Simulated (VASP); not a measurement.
# ZnO: crystal structure

Zincite (ZnO) (space group P6₃mc, No. 186); a = 3.289 Å and c = 5.302 Å. The picture shows the structure after relaxing cell and atoms with PBE in VASP.

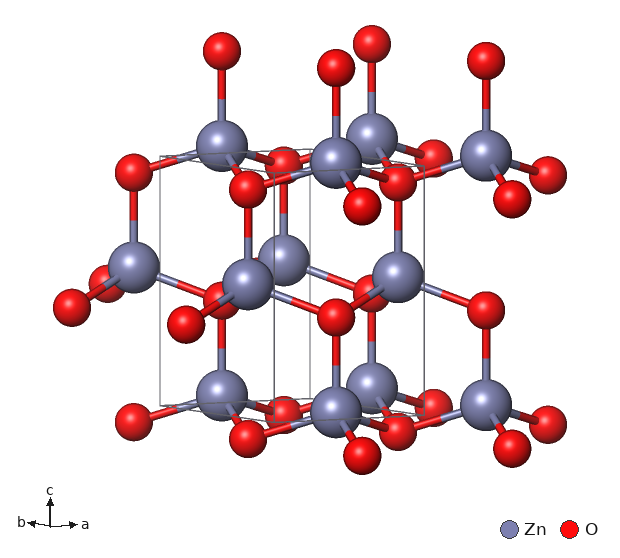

Thin lines mark the conventional cell. Atoms beyond the cell are drawn where they complete the neighbours of those inside.

## Exercises

1. How many O atoms surround each Zn, and how are they arranged?
2. And seen from O: to which atoms is it bound?
3. Which formula do these two numbers give?

## Answers

1. Four O, at the corners of a tetrahedron, 2.00–2.01 Å away.
2. To four Zn.
3. Each Zn has 4 bonds to O and each O has 4 to Zn, so there is 4/4 = 1 O for each Zn: ZnO.

The relaxed cell's volume is 4.3 % larger than the measured one.

The run (VASP, cell relaxation, PBE, ZnO, 4 atoms, k-mesh 8×8×5, cutoff 560 eV) took 35 s on 2 MPI ranks of Intel Xeon 6975P-C (Granite Rapids), shared host.
